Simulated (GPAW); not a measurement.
## BaTiO3: accuracy against cost in an optics calculation

Aim: the local-field cutoff that the static response and the spectrum of BaTiO3 need.

Method: DFT, PBE, plane-wave PAW (GPAW data sets), scalar-relativistic, RPA, optical limit, in GPAW 26.7.0.

**1. The starting structure**

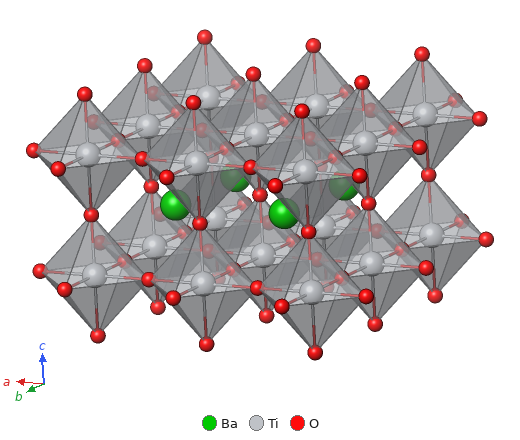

The starting structure, seen from a free direction (barium green, titanium light grey, oxygen red). 2×2×1 cells are drawn. Some periodic images of atoms are drawn too.

**2. Ground state**

First the ground state: is it a metal or has it a gap?

gs.py

```python
from ase import Atoms
from ase.dft.bandgap import bandgap
from gpaw import GPAW, PW, FermiDirac

atoms = Atoms(['Ba', 'Ti', 'O', 'O', 'O'],
              cell=[[4.006000000000, 0.000000000000, 0.000000000000],
                    [0.000000000000, 4.006000000000, 0.000000000000],
                    [0.000000000000, 0.000000000000, 4.006000000000]],
              scaled_positions=[[0.500000000000, 0.500000000000, 0.500000000000],
                                [0.000000000000, 0.000000000000, 0.000000000000],
                                [0.000000000000, 0.000000000000, 0.500000000000],
                                [0.000000000000, 0.500000000000, 0.000000000000],
                                [0.500000000000, 0.000000000000, 0.000000000000]],
              pbc=[True, True, True])
atoms.calc = GPAW(mode=PW(550), xc='PBE', kpts={'size': (6, 6, 6), 'gamma': True},
                  occupations=FermiDirac(0.05), maxiter=150, txt='gs.txt')
print('energy (eV)', atoms.get_potential_energy())
print('Fermi level (eV)', atoms.calc.get_fermi_level())
print('valence electrons', atoms.calc.get_number_of_electrons())
print('gap (eV)', bandgap(atoms.calc, output=None)[0])
print('direct gap (eV)', bandgap(atoms.calc, direct=True, output=None)[0])
atoms.calc.write('gs.gpw')
```

Run with:

```
> OMP_NUM_THREADS=1 python gs.py
```

Numbers of over 12 decimals in the logs are rounded to 6 here.

The program printed:

```text
__  _  _
 | _ |_)|_||  |
 |__||  | ||/\| - 26.7.0

Versions:
  Python: 3.12.14
  ASE:    3.29.0
  Numpy:  2.5.5
  Scipy:  1.18.1
  Libxc:  7.0.0

Input parameters:
  mode=PW(ecut=550.0),
  kpts=MonkhorstPack(size=(6, 6, 6), gamma=True),
  maxiter=150,
  occupations=Occupations(name='fermi-dirac', width=0.05, fixmagmom=False),
  xc=XC(name='PBE')

Diagonalizing LCAO Hamiltonian
Converting LCAO to pw mode
   .---------.
[...]
|         26 |        12.728 |     0.000 |
|         27 |        15.028 |     0.000 |

Gap: 1.778 eV
Transition (v -> c):
  (s=0, k=19, n=19, [0.50, 0.50, 0.50]) -> (s=0, k=0, n=20, [0.00, 0.00, 0.00])
Direct/indirect transitions are different
Direct gap: 1.908 eV
Transition at: (s=0, k=0, n=19, [0.00, 0.00, 0.00])

--- standard output ---
energy (eV) -38.889438
Fermi level (eV) 8.541844
valence electrons 40.0
gap (eV) 1.777606
direct gap (eV) 1.907782
[key lines of the parts left out:]
Converged in 10 steps
Free energy:     -38.889438
dipole moment: (-35.431422, -35.431422, -35.431422)  # |e|*Ang
```

It took 24 s on 1 thread of Arm Neoverse V1, shared host; peak memory 0.17 GiB.

There is a gap, 1.78 eV on this mesh (points off the mesh can give less), so no carriers' term is needed.

**3. Bands for the response**

At the fixed density, many empty bands are solved on the mesh of the response, since the spectrum sums over them.

nscf.py

```python
from ase.dft.bandgap import bandgap
from gpaw import GPAW, FermiDirac

calc = GPAW('gs.gpw').fixed_density(kpts={'size': (8, 8, 8), 'gamma': True}, nbands=62, convergence={'bands': 56},
                                    occupations=FermiDirac(0.001), txt='nscf.txt')
print('gap (eV)', bandgap(calc, output=None)[0])
print('direct gap (eV)', bandgap(calc, direct=True, output=None)[0])
print('top band over the Fermi level (eV)', min(calc.get_eigenvalues(kpt=k)[55] for k in range(len(calc.get_ibz_k_points()))) - calc.get_fermi_level())
calc.write('full.gpw', mode='all')
```

Run with:

```
> OMP_NUM_THREADS=1 python nscf.py
```

The program printed:

```text
Diagonalizing LCAO Hamiltonian
Converting LCAO to pw mode
convergence criteria:
- Maximum integral of absolute [eigenst]ate change: 4e-08 eV^2 / valence electron
maximum number of iterations: 150

SCF iterations
|iter     |      energy | eigst |  dens |
|iter:   1||             | +3.40 |       |
|iter:   2||             | +2.20 |       |
|iter:   3||             | +1.00 |       |
[...]
|iter:  11||             | -6.45 |       |
|iter:  12||             | -7.13 |       |
|iter:  13||             | -7.51c|       |
SCF steps: 13
  __  _  _
 | _ |_)|_||  |
 |__||  | ||/\| - 26.7.0

Versions:
  Python: 3.12.14
  ASE:    3.29.0
  Numpy:  2.5.5
  Scipy:  1.18.1
  Libxc:  7.0.0

Input parameters:
  mode=PW(ecut=550.0),
  convergence={'bands': 56},
  gpts=array([24, 24, 24]),
  kpts=MonkhorstPack(size=(8, 8, 8), gamma=True),
  maxiter=150,
  nbands=62,
  occupations=Occupations(name='fermi-dirac', width=0.001, fixmagmom=False),
  parallel={},
  xc=XC(name='PBE')

--- standard output ---
gap (eV) 1.777606
direct gap (eV) 1.907782
top band over the Fermi level (eV) 29.430534
```

The job ended after 1.7 min (1 thread; peak memory 0.26 GiB).

**4. Dielectric function, RPA**

Local fields let the induced charge screen the field inside the cell, which as a rule lowers ε, most along directions where the density is uneven.

df.py

```python
from gpaw.response.df import DielectricFunction

df = DielectricFunction('full.gpw', frequencies={'type': 'nonlinear', 'domega0': 0.03, 'omega2': 8},
                        ecut=70,
                        eta=0.12,
                        nbands=56,
                        txt='df.txt')
for direction in ['x']:
    df.get_dielectric_function(xc='RPA', direction=direction, filename=f'df_{direction}.csv')
```

Run with:

```
> OMP_NUM_THREADS=1 python df.py
```

The program printed:

```text
Using integrator: PointIntegrator
NonLinearFrequencyDescriptor(from 0.000 to 90.926 eV, 532 points)
Nonperiodic BCs:  [False False False]
Using integrator: PointIntegrator
NonLinearFrequencyDescriptor(from 0.000 to 90.926 eV, 532 points)
Nonperiodic BCs:  [False False False]

Calculating chi0 body with:
    Ground state adapter containing:
    Number of spins: 1
    Number of kpoints: 512
    Number of irreducible kpoints: 35
    Number of completely occupied states: 20
    Number of partially occupied states: 20

    Linear response parametrization:
    q_c: [0.0, 0.0, 0.0]
[...]
Calculating chi0 optical extensions with:
    Ground state adapter containing:
    Number of spins: 1
    Number of kpoints: 512
    Number of irreducible kpoints: 35
    Number of completely occupied states: 20
    Number of partially occupied states: 20

    Linear response parametrization:
    Number of frequency points: 532
    Planewave cutoff: 70.0
    Number of bands: 56
    Number of planewaves: 81
    Broadening (eta): 0.12
Integrating chi0 head and wings.

Symmetries of q_c:
    Direct symmetries (Uq -> q): 48
    Indirect symmetries (TUq -> q): 0
In total 48 allowed symmetries.

35 groups of equivalent kpoints. 93.1640625% reduction.

Integral kind: spectral function wings
```

Run time: 22 s. Hardware: 1 thread; peak memory 0.46 GiB.

The Im ε, E ∥ x has structure finer than the step of the table below, so its rows give means over 1 eV, whole bins alone (the curve runs from 0 to 14.0 eV). Peaks (eV: height): 3.3: 5.36, 4.0: 7.46, 7.2: 4.71, 8.4: 4.65.

Values under the direct gap are tails of Lorentzian lines. Table of Im ε, E ∥ x by photon energy; means over each step:

| photon energy (eV) | Im ε, E ∥ x |
| --- | --- |
| 1 | 0.0760 |
| 2 | 0.722 |
| 3 | 3.53 |
| 4 | 6.33 |
| 5 | 3.70 |
| 6 | 2.90 |
| 7 | 4.21 |
| 8 | 3.81 |
| 9 | 4.30 |
| 10 | 3.74 |
| 11 | 2.74 |
| 12 | 1.81 |
| 13 | 0.914 |

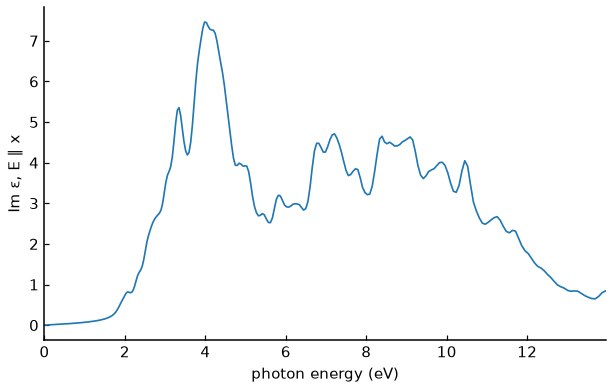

Im ε, E ∥ x against photon energy.

**5. Local-field cutoff**

This series holds local fields. The dielectric matrix grows with this cutoff, and its cost grows faster.

df.py: that of step 4 with these lines changed.

```diff
@@ -3,3 +3,3 @@
 df = DielectricFunction('full.gpw', frequencies={'type': 'nonlinear', 'domega0': 0.03, 'omega2': 8},
-                        ecut=70,
+                        ecut=15,
                         eta=0.12,
```

The other runs of the series differ from it in this setting alone.

| local-field cutoff | electronic dielectric constant ε∞, mean over x, y and z (by symmetry where fewer were run) | against the last (%) | main peak (eV) | curve against the last (%) | time | memory (GiB) |
| --- | --- | --- | --- | --- | --- | --- |
| 15 eV | 6.321 | +5.85 | 3.99 | 6.1 | 2 min | 0.3 |
| 25 eV | 6.313 | +5.72 | 3.99 | 6.5 | 2 min | 0.31 |
| 35 eV | 6.173 | +3.36 | 4.00 | 4.9 | 2 min | 0.31 |
| 70 eV | 6.073 | +1.70 | 4.00 | 3.7 | 2.1 min | 0.46 |
| 90 eV | 6.063 | +1.53 | 4.00 | 3.1 | 2.1 min | 0.65 |
| 110 eV | 5.986 | +0.25 | 4.00 | 0.7 | 2.2 min | 0.99 |
| 140 eV | 5.972 | +0.00 | 4.00 | 0.0 | 2.4 min | 1.8 |

The curve's departure is the area between Im ε of a run and of the last, over the area under the last, as far as both reach. Times are for 1 thread of Arm Neoverse V1, shared host, the bands' step included.

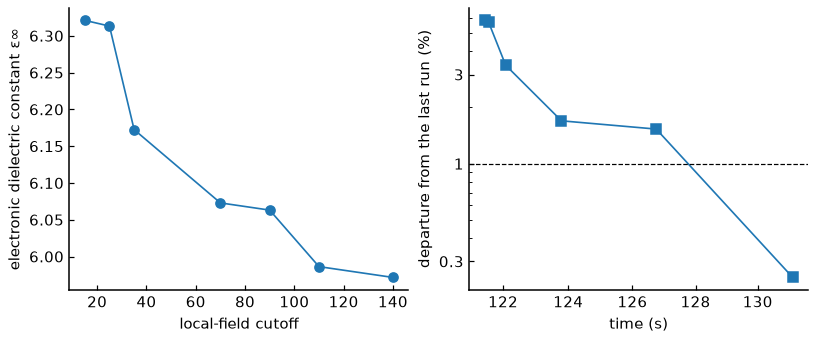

The result against the local-field cutoff, and its departure from the last run against time; the dashed line marks 1 %.

The Im ε has structure finer than the step of the table below, so its rows give means over 0.5 eV, whole bins alone (the curve runs from 0 to 14.0 eV). Peaks (eV: height): 15 eV 3.34: 5.62, 3.98: 7.68, 7.21: 4.64, 9.09: 4.95; 70 eV 3.34: 5.36, 3.98: 7.46, 7.21: 4.71, 8.39: 4.65; 140 eV 3.34: 5.34, 3.98: 7.34, 7.21: 4.54, 9.09: 4.64.

The runs together. The Im ε by photon energy; means over each step:

| photon energy (eV) | 15 eV | 70 eV | 140 eV |
| --- | --- | --- | --- |
| 0.5 | 0.0311 | 0.0299 | 0.0294 |
| 1.0 | 0.0739 | 0.0708 | 0.0699 |
| 1.5 | 0.175 | 0.167 | 0.166 |
| 2.0 | 0.699 | 0.664 | 0.665 |
| 2.5 | 1.94 | 1.82 | 1.83 |
| 3.0 | 3.65 | 3.43 | 3.43 |
| 3.5 | 5.09 | 4.83 | 4.80 |
| 4.0 | 7.29 | 7.08 | 6.94 |
| 4.5 | 5.45 | 5.59 | 5.36 |
| 5.0 | 3.57 | 3.69 | 3.43 |
| 5.5 | 2.61 | 2.69 | 2.48 |
| 6.0 | 2.97 | 3.02 | 2.74 |
| 6.5 | 3.28 | 3.27 | 2.93 |
| 7.0 | 4.43 | 4.47 | 4.12 |
| 7.5 | 3.98 | 4.01 | 3.99 |
| 8.0 | 3.56 | 3.50 | 3.43 |
| 8.5 | 4.66 | 4.47 | 4.30 |
| 9.0 | 4.74 | 4.49 | 4.46 |
| 9.5 | 4.14 | 3.79 | 3.92 |
| 10.0 | 4.14 | 3.71 | 3.81 |
| 10.5 | 3.90 | 3.51 | 3.64 |
| 11.0 | 2.88 | 2.59 | 2.67 |
| 11.5 | 2.59 | 2.39 | 2.46 |
| 12.0 | 1.92 | 1.79 | 1.84 |
| 12.5 | 1.35 | 1.25 | 1.27 |
| 13.0 | 0.989 | 0.884 | 0.900 |
| 13.5 | 0.827 | 0.715 | 0.724 |

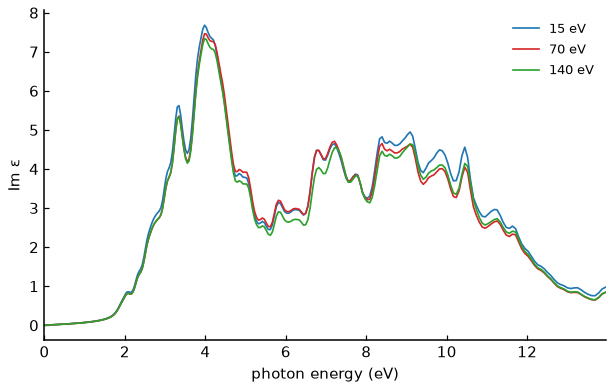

Im ε against photon energy.

From 110 eV on, the result stays within 1 % of the last run, at 91 % of its time. The whole curve is within 5 % from 35 eV on.

**6. Results**

| Quantity | Value |
| --- | --- |
| local-field cutoff | 110 eV (5.986, 2.2 min) |

What this shows: Settings that hold the static response within 1 %: local-field cutoff: 110 eV. The cheapest run is off by 5.9 %. For the whole curve within 5 %: local-field cutoff: 35 eV. The other settings weren't varied here. Convergence concerns the numerics only. Excitons and phonon-assisted transitions are missing; PBE gaps are as a rule too small, which pulls the onset down and ε∞ up. Spin-orbit coupling is left out although heavy atoms are present. The sum runs over mesh points, so small or evenly spaced maxima can still be ripples of the mesh. In this version of GPAW the matrix elements of the optical limit are incomplete, which can lower ε − 1 by up to a tenth where first-row anions or d states rule, and shift it by more in d metals.

[Machine, clock and banner lines and Python warnings are left out of the logs.]

[Logs are printed without paths, hosts, clocks, repeated set-up lines and the standing remarks that a program may print on its own settings, such as how far it seeks lower states.]

[Hosts, paths, dates, database ids (printed as entryN), source tags and the programs' standing remarks are cut or masked in the printed files.]
